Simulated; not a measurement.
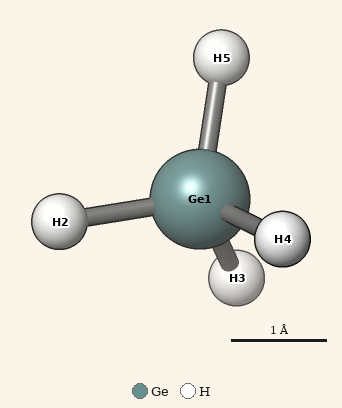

Figure 1. The structure (ball-and-stick view, seen at a tilt; atoms are numbered from 1 in the order of the input). Sticks mark near contacts. Bond lengths as drawn: Ge–H 1.53 Å.

**Run report: GeH₄, single-point calculation**

The run: single-point calculation of GeH₄. Method and program: RKS revPBE-D4/def2-TZVPPD.

The geometry comes from this level: PBE0-D4/def2-TZVP.

The input:
```yaml
crystal:
  periodic: [false, false, false]
  atoms:
    - {symbol: Ge, position_ang: [-0.156251, 0.013148, -1.466314]}
    - {symbol: H, position_ang: [1.227984, -0.069754, -0.810025]}
    - {symbol: H, position_ang: [-0.996839, -1.197945, -1.041644]}
    - {symbol: H, position_ang: [0.000601, 0.016963, -2.992453]}
    - {symbol: H, position_ang: [-0.856826, 1.303327, -1.020993]}
basis:
  gaussian: {orbitals: "def2-TZVPPD.json"}
hamiltonian: {xc: {name: revPBE}, dispersion: d4}
```

Machine: 4 threads of Intel Xeon @ 2.50GHz, 84 GiB of memory available, shared host.

Launch command:
```bash
dft run in.yaml --threads 4 --pin off --events-out ev --progress --plain --max-ram 9574MiB
```

What the program printed:
```
Functional definition: revPBE
  name "revPBE"
  cite "Zhang & Yang, Phys. Rev. Lett. 80, 890 (1998) doi:10.1103/PhysRevLett.80.890"
  cite "Perdew, Burke & Ernzerhof, Phys. Rev. Lett. 77, 3865 (1996) doi:10.1103/PhysRevLett.77.3865"
  parameter kappa = 1.245
  parameter beta = 0.06672455060314922
  exchange = pbe_x(kappa = kappa, mu = beta*pi^2/3)
  correlation = pbe_c(beta = beta)
609 factors; their error is unknown
mean field evaluation 1: about -56577.8311 eV, gradient 2.5e1 eV
mean field evaluation 2: about -56578.1832 eV, gradient 2.7e1 eV
mean field evaluation 4: about -56578.6567 eV, gradient 5.2e-1 eV
mean field evaluation 8: about -56578.6534 eV, gradient 3.5e-4 eV
mean field -56578.65335556 eV, -2079.2271604283 hartree, gradient 7.0e-5 eV, S^2 0.000000; 0 other end points of the search recorded, 0 dependent functions left out
reference -56578.65339350 eV, -2079.2271618226 hartree; 18, 18 occupied and 104, 104 virtual orbitals, 609 factors
Total energy: -56578.80037267 eV, -2079.2325632075 hartree
```

Results in brief:

```csv
quantity,value
outcome,converged
total energy,−56578.8004 eV
mean-field energy,−56578.6534 eV
dispersion energy,−0.1470 eV
SCF solution under orbital rotations,stable
peak memory,0.48 GiB
```

Time and hardware: the revPBE-D4/def2-TZVPPD run behind this (5 atoms in its input) took 0.5 s of wall time on 4 threads of Intel Xeon Platinum 8259CL. The machine was shared, and the program was a development build.
